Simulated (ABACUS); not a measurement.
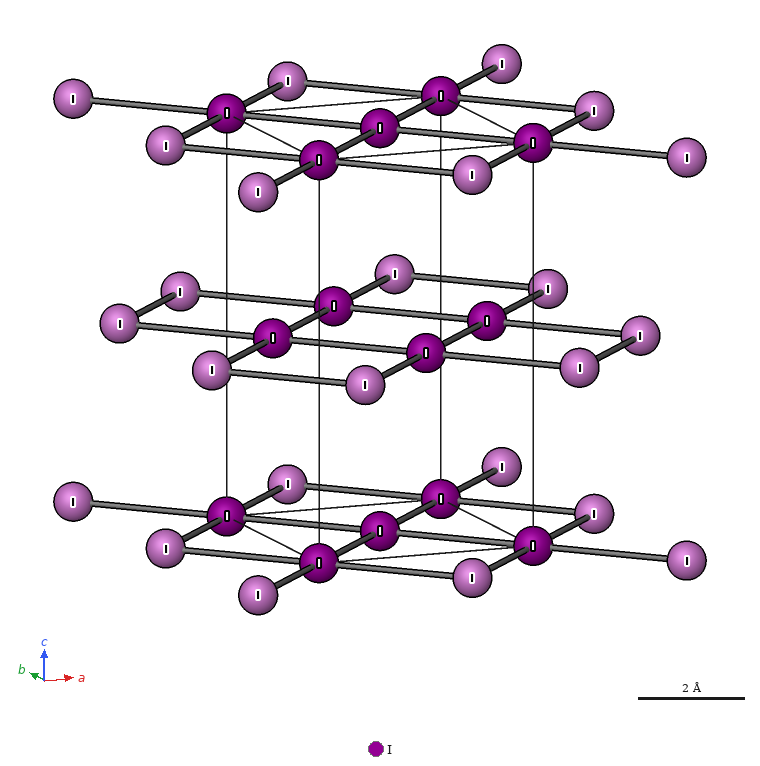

Fig. 1: The input geometry (ball-and-stick view of the cell 4 times as large as that of the calculation, set on its symmetry axes, seen slightly off an axis; neighbours outside the cell are drawn fainter). Near neighbours in the crystal (not all of them lie inside the picture): I has 4 I at 3.23 Å.

## Run report: I, band-structure run (part 1 of 2)

System: I (1 atom in the cell).
Method: Kohn-Sham DFT of a periodic cell, AM05, unnamed-code NC PBE, no spin polarisation (ABACUS 3.10.1).

The structure derives from a Materials Project entry.

### The input
```
INPUT_PARAMETERS
suffix              I
calculation         scf
basis_type          pw
pseudo_dir          ./
symmetry            1
dft_functional      GGA_X_AM05+GGA_C_AM05
ecutwfc             71
pseudo_rcut         10
nspin               1
nbands              14
ks_solver           dav
smearing_method     fd
smearing_sigma      0.00367493
scf_thr             1e-08
scf_nmax            100
mixing_type         broyden
mixing_beta         0.7
cal_force           1
cal_stress          1
out_chg             1
kpar                4
```

### File STRU
```
ATOMIC_SPECIES
I 126.9045 I.upf

LATTICE_CONSTANT
1.8897261246

LATTICE_VECTORS
0.0000000000 2.3656004428 3.9098401324
2.1922454667 0.0000000000 3.9098401324
2.1922454667 2.3656004428 0.0000000000

ATOMIC_POSITIONS
Direct

I
0.0
1
0.0000000000 0.0000000000 0.0000000000 1 1 1
```

### File KPT
```
K_POINTS
0
Gamma
7 7 7 0 0 0
```

Run on 4 threads of Intel Xeon @ 2.90GHz (Ice Lake), 16 GiB of memory available, shared host.

Command:
```bash
OMP_NUM_THREADS=1 mpirun -np 4 abacus > log
```

### The program's output
```
ABACUS v3.10.1

               Atomic-orbital Based Ab-initio Computation at UStc

 ------------------------------------------------------------------------------------

 READING GENERAL INFORMATION
                           global_out_dir = OUT.I/
                           global_in_card = INPUT
                               pseudo_dir = ./
                              orbital_dir =
                                    DSIZE = 4
                                    GSIZE = 1

 READING UNITCELL INFORMATION
                                    ntype = 1
                  lattice constant (Bohr) = 1.88973
              lattice constant (Angstrom) = 1

 READING ATOM TYPE 1
                               atom label = I
                      L=0, number of zeta = 1
                      L=1, number of zeta = 1
                      L=2, number of zeta = 1
             number of atom for this type = 1

                        TOTAL ATOM NUMBER = 1
DIRECT COORDINATES
    atom                   x                   y                   z     mag                  vx                  vy                  vz
taud_I1            0.0000000000        0.0000000000        0.0000000000  0.0000        0.0000000000        0.0000000000        0.0000000000

                          Volume (Bohr^3) = 273.663
                             Volume (A^3) = 40.5526

 Lattice vectors: (Cartesian coordinate: in unit of a_0)
                   +0             +2.3656            +3.90984
             +2.19225                  +0            +3.90984
             +2.19225             +2.3656                  +0
 Reciprocal vectors: (Cartesian coordinate: in unit of 2 pi/a_0)
            -0.228077           +0.211363           +0.127882
            +0.228077           -0.211363           +0.127882
            +0.228077           +0.211363           -0.127882
 The esolver type has been set to : ksdft_pw

                PAO radial cut off (Bohr) = 10

 Read in pseudopotential file is I.upf
                     pseudopotential type = NC
          exchange-correlation functional = PBE
                 nonlocal core correction = 1
                        valence electrons = 7
                                     lmax = 3
                           number of zeta = 2
                     number of projectors = 8
                           L of projector = 0
                           L of projector = 0
                           L of projector = 1
                           L of projector = 1
                           L of projector = 2
                           L of projector = 2
                           L of projector = 3
                           L of projector = 3
 XC functional updated to : GGA_X_AM05+GGA_C_AM05
          exchange-correlation functional = GGA_X_AM05+GGA_C_AM05
     initial pseudo atomic orbital number = 4

 SETUP THE ELECTRONS NUMBER
             electron number of element I = 7
       total electron number of element I = 7
            AUTOSET number of electrons:  = 7
                           occupied bands = 4
                                   NBANDS = 14
                                   NLOCAL = 9

 SETUP THE PLANE WAVE BASIS
 energy cutoff for charge/potential (unit:Ry) = 284
            fft grid for charge/potential = [ 48, 45, 36 ]
                        fft grid division = [ 1, 1, 1 ]
        big fft grid for charge/potential = [ 48, 45, 36 ]
                                     nbxx = 77760
                                     nrxx = 77760

 SETUP PLANE WAVES FOR CHARGE/POTENTIAL
                    number of plane waves = 22087
                         number of sticks = 1099

 PARALLEL PW FOR CHARGE/POTENTIAL
     PROC   COLUMNS(POT)             PW
        1           1099          22087
 --------------- sum -------------------
        1           1099          22087
                            number of |g| = 3003
                                  max |g| = 25.681
                                  min |g| = 0

----------- Double Check Mixing Parameters Begin ------------
mixing_type: broyden
mixing_beta: 0.7
mixing_gg0: 1
mixing_gg0_min: 0.1
mixing_ndim: 8
----------- Double Check Mixing Parameters End ------------

 LATTICE VECTORS: (CARTESIAN COORDINATE: IN UNIT OF A0)
                   +0             +2.3656            +3.90984
             +2.19225                  +0            +3.90984
             +2.19225             +2.3656                  +0
                       right hand lattice = 1
                                   NORM_A = 4.56978
                                   NORM_B = 4.4825
                                   NORM_C = 3.22521
                           ALPHA (DEGREE) = 70.5837
                           BETA  (DEGREE) = 67.6855
                           GAMMA (DEGREE) = 41.7308

 The lattice vectors have been changed (STRU_SIMPLE.cif)

(for optimal symmetric configuration:)
                             BRAVAIS TYPE = 10
                     BRAVAIS LATTICE NAME = 10. Orthorhombic F (face-centered)
                                    ibrav = 10
                                    IBRAV = 10
                                  BRAVAIS = FACE CENTERED ORTHORHOMBIC CELL
                       LATTICE CONSTANT A = 4.38449
                                B/A RATIO = 1.07908
                                C/A RATIO = 1.78349
Original cell was already a primitive cell.
                        ROTATION MATRICES = 8
              PURE POINT GROUP OPERATIONS = 8
                   SPACE GROUP OPERATIONS = 8
                                       C2 = 3
                                       C3 = 0
                                       C4 = 0
                                       C6 = 0
                                       S1 = 3
                                       S3 = 0
                                       S4 = 0
                                       S6 = 0
                              POINT GROUP = D_2h
                                       C2 = 3
                                       C3 = 0
                                       C4 = 0
                                       C6 = 0
                                       S1 = 3
                                       S3 = 0
                                       S4 = 0
                                       S6 = 0
               POINT GROUP IN SPACE GROUP = D_2h

 SETUP K-POINTS
                                    nspin = 1
                   Input type of k points = Monkhorst-Pack(Gamma)
                                   nkstot = 343
                       right hand lattice = 1
(for reciprocal lattice: )
                             BRAVAIS TYPE = 9
                     BRAVAIS LATTICE NAME = 09. Orthorhombic I (body-centered)
                                    ibrav = 9
                       right hand lattice = 1
(for k-lattice: )
                             BRAVAIS TYPE = 9
                     BRAVAIS LATTICE NAME = 09. Orthorhombic I (body-centered)
                                    ibrav = 9
                       right hand lattice = 1
                        ROTATION MATRICES = 8
                               nkstot_ibz = 64
K-POINTS REDUCTION ACCORDING TO SYMMETRY
     IBZ    DIRECT_X    DIRECT_Y    DIRECT_Z  WEIGHT  ibz2bz
       1  0.00000000  0.00000000  0.00000000  0.0029       0
       2  0.14285714  0.14285714  0.14285714  0.0233       1
       3  0.28571429  0.28571429  0.28571429  0.0233       2
       4  0.42857143  0.42857143  0.42857143  0.0233       3
       5  0.14285714  0.14285714  0.00000000  0.0058       8
       6  0.28571429  0.28571429  0.14285714  0.0233       9
       7  0.42857143  0.42857143  0.28571429  0.0233      10
       8  0.42857143  0.42857143 -0.42857143  0.0233      11
       9  0.28571429  0.28571429  0.42857143  0.0233      12
      10  0.14285714  0.14285714  0.28571429  0.0117      13
      11  0.28571429  0.28571429  0.00000000  0.0058      16
      12  0.42857143  0.42857143  0.14285714  0.0233      17
      13  0.42857143  0.42857143 -0.28571429  0.0233      18
      14  0.28571429  0.28571429 -0.42857143  0.0117      19
      15  0.42857143  0.42857143  0.00000000  0.0058      24
      16  0.42857143  0.42857143 -0.14285714  0.0117      25
      17  0.14285714  0.00000000  0.14285714  0.0058      50
      18  0.28571429  0.14285714  0.28571429  0.0233      51
      19  0.42857143  0.28571429  0.42857143  0.0233      52
      20  0.42857143 -0.42857143  0.42857143  0.0233      53
      21  0.28571429  0.42857143  0.28571429  0.0233      54
      22  0.14285714  0.28571429  0.14285714  0.0117      55
      23  0.00000000  0.14285714  0.14285714  0.0058      56
      24  0.28571429  0.14285714  0.14285714  0.0117      58
      25  0.42857143  0.28571429  0.28571429  0.0233      59
      26 -0.42857143  0.42857143  0.42857143  0.0233      60
      27  0.28571429  0.42857143  0.42857143  0.0233      61
      28  0.14285714  0.28571429  0.28571429  0.0233      62
      29  0.42857143  0.28571429  0.14285714  0.0117      66
      30 -0.42857143  0.42857143  0.28571429  0.0233      67
[... 34 further k points ...]

                               nkstot now = 64
[... K-POINTS DIRECT COORDINATES: 64 rows ...]

           k-point number in this process = 16
       minimum distributed K point number = 16
[... stars of the k points ...]

[... K-POINTS CARTESIAN COORDINATES: 16 rows ...]

[... K-POINTS DIRECT COORDINATES: 16 rows ...]

 SETUP PLANE WAVES FOR WAVE FUNCTIONS
     energy cutoff for wavefunc (unit:Ry) = 71
              fft grid for wave functions = [ 48, 45, 36 ]
                    number of plane waves = 3513
                         number of sticks = 321

 PARALLEL PW FOR WAVE FUNCTIONS
     PROC   COLUMNS(POT)             PW
        1            321           3513
 --------------- sum -------------------
        1            321           3513

 SETUP NONLOCAL PSEUDOPOTENTIALS IN PLANE WAVE BASIS
 I non-local projectors:
 projector 1 L=0
 projector 2 L=0
 projector 3 L=1
 projector 4 L=1
 projector 5 L=2
 projector 6 L=2
 projector 7 L=3
 projector 8 L=3
      TOTAL NUMBER OF NONLOCAL PROJECTORS = 32

 Init Non-Local PseudoPotential table :
 Init Non-Local-Pseudopotential done.

                                     npwx = 2779

 Make real space PAO into reciprocal space.
       max mesh points in Pseudopotential = 1001
     dq(describe PAO in reciprocal space) = 0.01
                                    max q = 1015

 number of pseudo atomic orbitals for I is 2
WARNING: norm of atomic wavefunction # 2 of atomic type I is 0.999992, renormalized

 -------------------------------------------
 SELF-CONSISTENT
 -------------------------------------------
                                 init_chg = atomic
```
